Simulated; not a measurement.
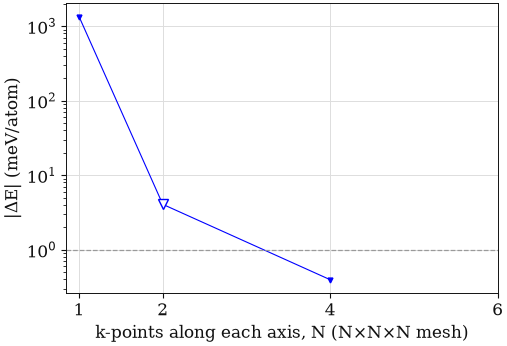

Scan of the k-point mesh.
CaMg3 (P1, 4 atoms in the cell); DFT PBEsol, scalar-relativistic, plane waves, PAW; cutoff 420 eV, Gaussian smearing of 0.1 eV.
ΔE is the free energy less its value at the densest setting, 6×6×6.
Dashed lines or grey bands mark the tolerance: 1 meV/atom.
On logarithmic panels, open markers lie below the reference value and filled ones above.
The atoms sit off their equilibrium sites.

Q: What is enough for the free energy to 1 meV/atom?

A: The free energy is within 1 meV/atom of the densest setting's value from 4×4×4 on. It is off by 1300 meV/atom at 1×1×1 and 4.1 meV/atom at 2×2×2 (on both sides of it). The system is metallic at this level, and the Fermi surface makes the k-point sum converge slowly and unevenly.

Cost: 4 timed runs behind this (PBEsol single point; inputs of 4 atoms) took 0.24 to 3.2 s of wall time each, on 2 threads (processor not recorded). The program was a development build.
